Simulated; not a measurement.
# How the atoms sit in Si

Si, hexagonal, space group P6/mmm (No. 191); a = 2.619 Å and c = 2.452 Å. This is the relaxed structure, by LDA.

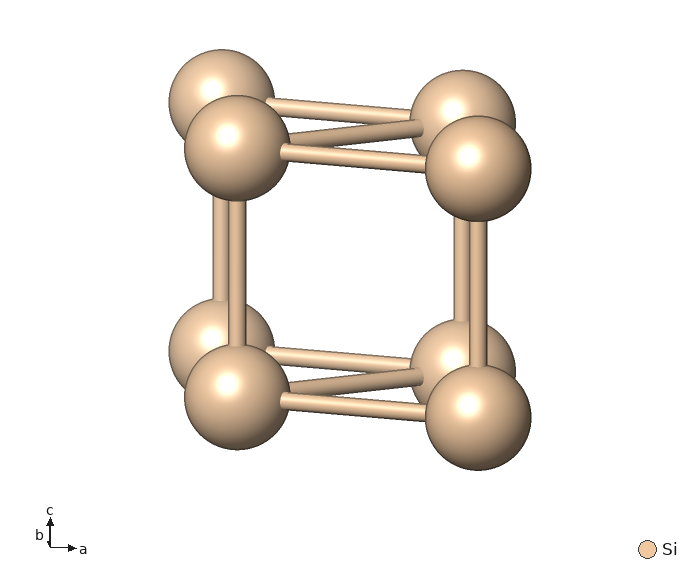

Each Si has eight Si neighbours, two at 2.45 Å and six at 2.62 Å. Taken together, the bonds run through the whole crystal in three dimensions.

The conventional cell holds 1 formula unit in 14.6 Å³, which makes a density of 3.20 g/cm³. This is not the usual form of Si, which has the space group Fd3̄m.

The run (cell relaxation, LDA, Si, 1 atom, k-mesh 45×45×40, cutoff 420 eV) took 31 s on 4 threads of Arm Neoverse V2, shared host.
